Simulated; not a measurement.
# Ga₂O₃: Seebeck coefficient against doping

Ga₂O₃, monoclinic, space group C2/m (No. 12), with a = 12.214 Å, b = 3.037 Å, c = 5.798 Å and β = 103.8°. Bands from the unnamed code (PBEsol, 10 × 10 × 6 k-points) were interpolated to a fine mesh. The curves assume rigid bands and one relaxation time τ for all carriers. The cell is the measured one.

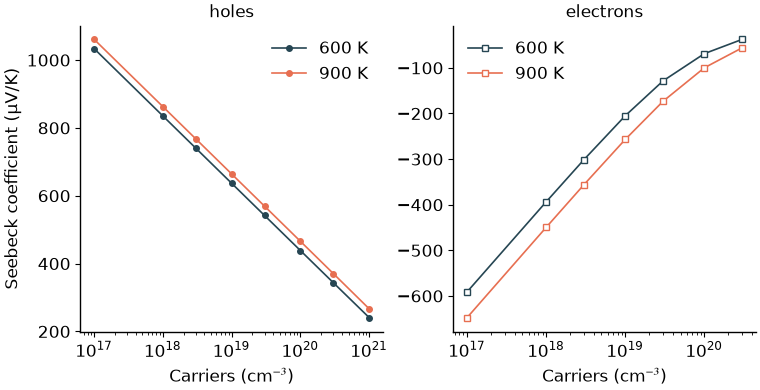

At 600 K and 10²⁰ carriers per cm³, S is 438 µV/K for holes and −69 µV/K for electrons. The density-of-states masses at 300 K, all valleys counted, are 8.4 m_e for holes and 0.23 m_e for electrons; the heavier side has the larger |S|. Between 10¹⁸ and 10¹⁹ cm⁻³ |S| of holes falls by 198 µV/K, close to (k_B/e) ln 10 = 198 µV/K, the step per tenfold doping when carriers are few enough for Boltzmann statistics. At every doping shown |S| is larger at 900 K than at 600 K. Points that the mesh of k-points doesn't resolve are missing.

Values given without a source come from calculations.

Wall times in the study that this comes from, which may hold more runs than are used here (unnamed code, PBEsol, Ga2O3, 10 atoms, k-mesh 10×10×6, cutoff 420 eV), all on 4 threads of Arm Neoverse V1, shared host:

| run | dense mesh | runs | wall time |
| --- | --- | --- | --- |
| SCF | – | 1 | 19 s |
| SCF, dense-mesh levels and bands, from a saved state | 10×10×6 | 1 | 25 s |
| SCF and states at listed k-points, from a saved state | – | 3 | 12 to 21 s each |
